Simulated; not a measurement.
# Atoms in LaAg

LaAg (space group Cmmm, No. 65); a = 7.378 Å, b = 7.474 Å and c = 3.749 Å. The picture shows the structure after relaxing cell and atoms with PBEsol.

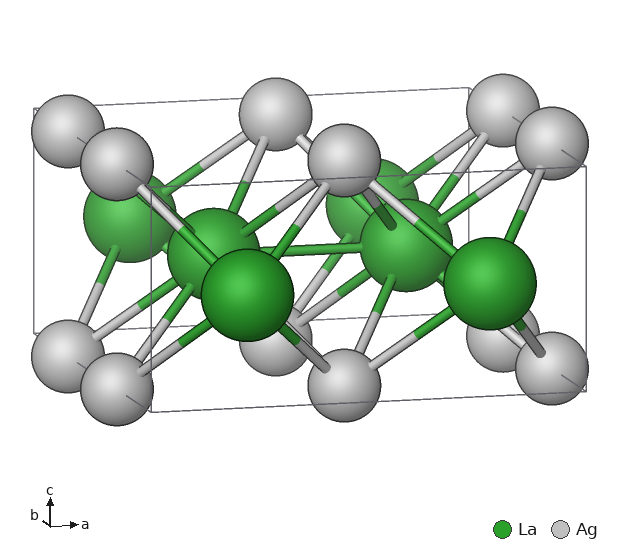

The frame is the conventional cell.

Each La has one La neighbour, 3.26 Å away. Each Ag has eight La neighbours, 3.19–3.31 Å away.

With 4 formula units in a cell of 206.8 Å³ the density is 7.93 g/cm³.

Measured cost: 59 s on 4 threads of Arm Neoverse V2, shared host (cell relaxation, PBEsol, LaAg, 4 atoms, k-mesh 12×8×8, cutoff 420 eV).
